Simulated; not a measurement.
**La3Zr (Pm-3m): relaxations under a series of pressures, by script**

Wanted for La3Zr (Pm-3m): relaxations under a series of pressures.

All numbers are computed with an electronic-structure code through its Python package. Level of theory: DFT PBE, plane waves, PAW.

## (1) The structure

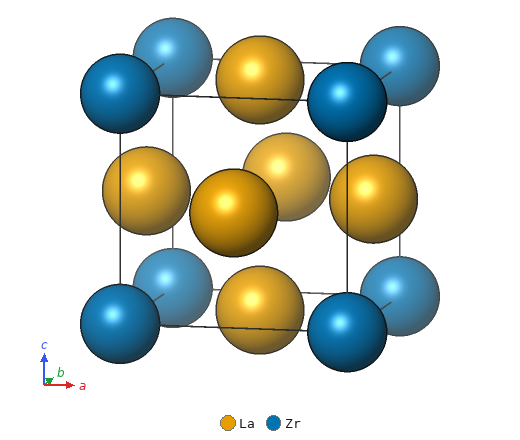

The starting structure, viewed slightly off an axis; lanthanum amber, zirconium blue. Atoms on cell faces are repeated.

The script reads la3zr.cif:

```cif
data_La3Zr
_cell_length_a 5.072674
_cell_length_b 5.072674
_cell_length_c 5.072674
_cell_angle_alpha 90.00000
_cell_angle_beta 90.00000
_cell_angle_gamma 90.00000
_symmetry_space_group_name_H-M 'P 1'
_symmetry_Int_Tables_number 1
loop_
_symmetry_equiv_pos_as_xyz
'x, y, z'
loop_
_atom_site_label
_atom_site_type_symbol
_atom_site_fract_x
_atom_site_fract_y
_atom_site_fract_z
La1 La    0.000000    0.500000    0.500000
La2 La    0.500000    0.000000    0.500000
La3 La    0.500000    0.500000    0.000000
Zr4 Zr    0.000000    0.000000    0.000000
```

## (2) Script

Contents of compress_la3zr.py:

```python
# -*- coding: utf-8 -*-
'''Cell of La3Zr under pressure.'''

import dft
from ase.io import read
import numpy as np
import pandas as pd

def edges_and_angles(cell):
    cell = np.asarray(cell)
    a, b, c = np.linalg.norm(cell, axis=1)
    cosines = cell[1] @ cell[2] / (b * c), cell[0] @ cell[2] / (a * c), cell[0] @ cell[1] / (a * b)
    return (a, b, c, *np.degrees(np.arccos(cosines)))


def main():
    atoms = read('la3zr.cif')
    xtal = dft.Crystal.from_ase(atoms)

    job = (
        xtal.calculation()
        .kpoints(5, 5, 5)
        .occupations('fermi_dirac', width=0.15)
        .scf(tolerance=1e-10)
        .functional('PBE')
    )

    # H = F + PV, with 1 GPa A^3 = 1/160.21766 eV
    rows = []
    for pressure in [0, 5, 10, 20]:
        out = job.relax(cell=True, pressure=pressure).run(threads=1)
        cell = out.lattice.cell_ang
        n_atoms = len(out.lattice.sites)
        volume = abs(np.linalg.det(cell)) / n_atoms
        enthalpy = out.report['free_energy_ev'] / n_atoms + pressure * volume / 160.21766
        rows.append((pressure, volume, enthalpy, *edges_and_angles(cell)))
        print(f'{pressure} GPa done: {volume:.4f} A^3/atom')

    table = pd.DataFrame(rows, columns=['P_GPa', 'V_A3_atom', 'H_eV_atom', 'a', 'b', 'c', 'alpha', 'beta', 'gamma'])
    print(table.round(4).to_string(index=False))
    p, v = np.array([row[0] for row in rows], float), np.array([row[1] for row in rows])
    print('mean bulk modulus between rows (GPa):', np.round(-np.diff(p) / np.diff(np.log(v)), 1))


if __name__ == '__main__':
    main()
```

## (3) The run

Started as:

```sh
python compress_la3zr.py
```

Output:

```text
DeckWarning: basis.ecutwfc = 420 eV, auto-derived from the records' recommended cutoffs: set by La (normal level)
0 GPa done: 32.6325 A^3/atom
5 GPa done: 28.9580 A^3/atom
10 GPa done: 26.4544 A^3/atom
20 GPa done: 23.3261 A^3/atom
 P_GPa  V_A3_atom  H_eV_atom      a      b      c  alpha  beta  gamma
     0    32.6325 -5733.4357 5.0727 5.0727 5.0727   90.0  90.0   90.0
     5    28.9580 -5732.4787 4.8746 4.8746 4.8746   90.0  90.0   90.0
    10    26.4544 -5731.6163 4.7299 4.7299 4.7299   90.0  90.0   90.0
    20    23.3261 -5730.0721 4.5356 4.5356 4.5356   90.0  90.0   90.0
mean bulk modulus between rows (GPa): [41.9 55.3 79.5]
```

(Warnings from the package without file and line.)

Run time: 57 s. Hardware: 1 thread of Arm Neoverse V2, shared host; peak memory 0.57 GiB.

## (4) What each run gave

From the records of these 4 runs:

```
run  pressure asked (GPa)  energy from run 1 (meV/atom)  final volume (Å³/atom)  pressure (GPa)  SCF cycles in all  CPU time (s)
  1                     0                          0.00                   32.63            0.02                 15           6.2
  2                     5                         53.27                   28.96            5.00                 36            14
  3                    10                        168.26                   26.45           10.00                 43            17
  4                    20                        451.81                   23.33           19.98                 46            18
```

Energies are free energies F = E - TS of the smeared occupations. 

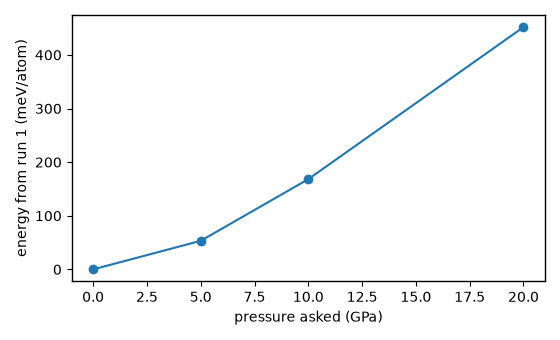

Energy against pressure asked; lines join the points.

## (5) How the relaxation of run 1 went

The steps of the relaxation:

```csv
step,E - E(step 1) (eV/cell),largest force component (eV/Å),pressure (GPa),volume (Å³)
1,0.0000,0.0000,0.02,130.53
2,0.0000,0.0000,0.02,130.53
```

Step 1 is the start. Step 2 repeats the geometry before it on a plane-wave basis chosen anew for that cell, so its energy need not be comparable with the rows above.

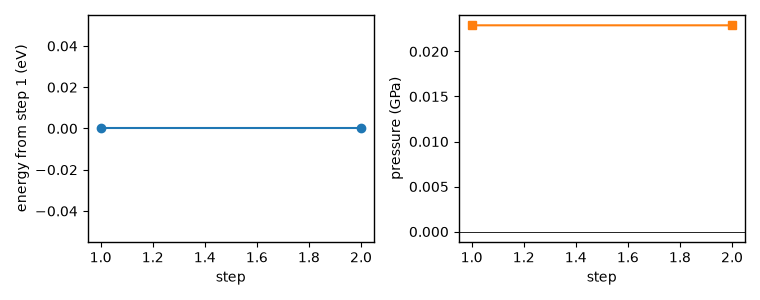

Energy and pressure along the relaxation.

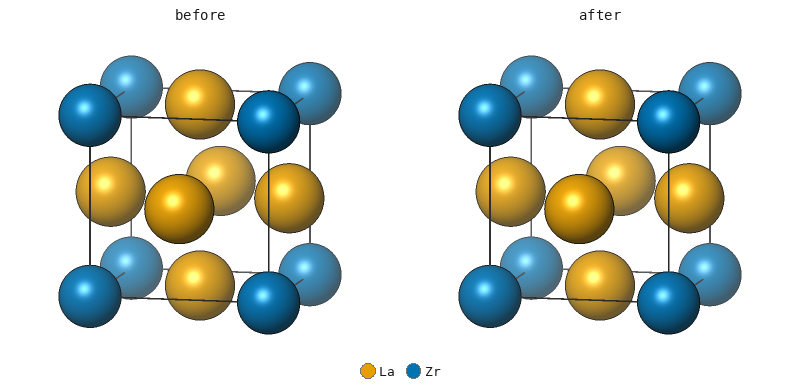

Before and after, at one scale. The change is too small to see at this scale.

«Before» is this run's own start.

|  | before | after | change |
| --- | --- | --- | --- |
| a (Å) | 5.073 | 5.073 | 0.0 % |
| b (Å) | 5.073 | 5.073 | 0.0 % |
| c (Å) | 5.073 | 5.073 | 0.0 % |
| volume (Å³/atom) | 32.63 | 32.63 | 0.0 % |
| shortest distance (Å) | 3.587 | 3.587 | 0.0 % |
| space group (0.01 Å) | Pm-3m | Pm-3m | same |

Forces and stress were held to the start's 48 operations: a distortion of lower symmetry was not tested.

## (6) How the relaxation of run 4 went

Step by step:

```csv
step,energy from step 1 (eV/cell),largest force component (eV/Å),pressure (GPa),volume (Å³)
1,0.0000,0.0000,0.02,130.53
2,0.3372,0.0000,6.55,112.36
3,1.4970,0.0000,17.37,95.95
4,1.8856,0.0000,20.65,92.67
5,1.8050,0.0000,19.98,93.30
6,1.8072,0.0000,19.98,93.30
```

Step 1 is the start. Step 6 repeats the geometry before it on a plane-wave basis chosen anew for that cell, so its energy need not be comparable with the rows above.

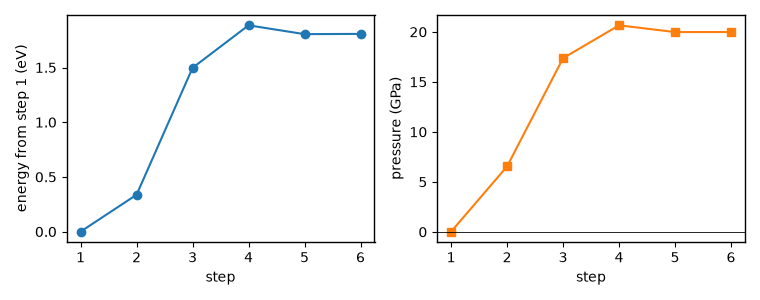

Energy and pressure along the relaxation.

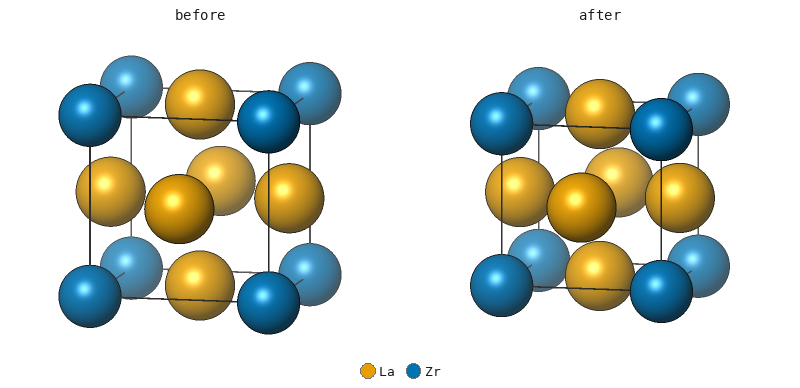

Before and after, at one scale.

«Before» is this run's own start.

|  | before | after | change |
| --- | --- | --- | --- |
| a (Å) | 5.073 | 4.536 | -10.6 % |
| b (Å) | 5.073 | 4.536 | -10.6 % |
| c (Å) | 5.073 | 4.536 | -10.6 % |
| volume (Å³/atom) | 32.63 | 23.33 | -28.5 % |
| shortest distance (Å) | 3.587 | 3.207 | -10.6 % |
| space group (0.01 Å) | Pm-3m | Pm-3m | same |

Forces and stress were held to the start's 48 operations: a distortion of lower symmetry was not tested.

Under a set pressure the enthalpy E + pV is minimised, so E itself may rise.

## (7) Results

| quantity | value |
| --- | --- |
| bulk modulus between neighbouring pressures | 41.9 to 79.5 GPa |
| runs compared | 4 |
| range of energy | 451.81 meV/atom |

The crystal stiffens as it is compressed. The volume falls from 32.63 Å³ an atom at 0 GPa to 23.33 at 20 GPa, by 28.5 %. Between 0 and 5 GPa, -V dP/dV is about 42 GPa, a mean over that step. Run 1: The relaxation took 0 moves; the largest shift is 0.000 Å. The start was already close to the minimum. In run 4, over 4 moves the cell shrank by 28.5 % in volume under the 20 GPa asked, and the space group stayed Pm-3m. Notes:
- No spin polarisation was allowed.
- At a fixed pressure a relaxation lowers the enthalpy F + PV, while F alone can rise.
- The mesh is modest for a metal, so energies can be off by several to tens of meV an atom and pressures by half a GPa or more; differences at equal mesh fare better.
- The smearing is wide enough that free energy and stress hold a thermal part of the electrons.
- The structure comes from a database of computed cells and needn't be a stable or known phase.
- Symmetry holds the cell in this phase, so another phase that may be stable under pressure is not reached.
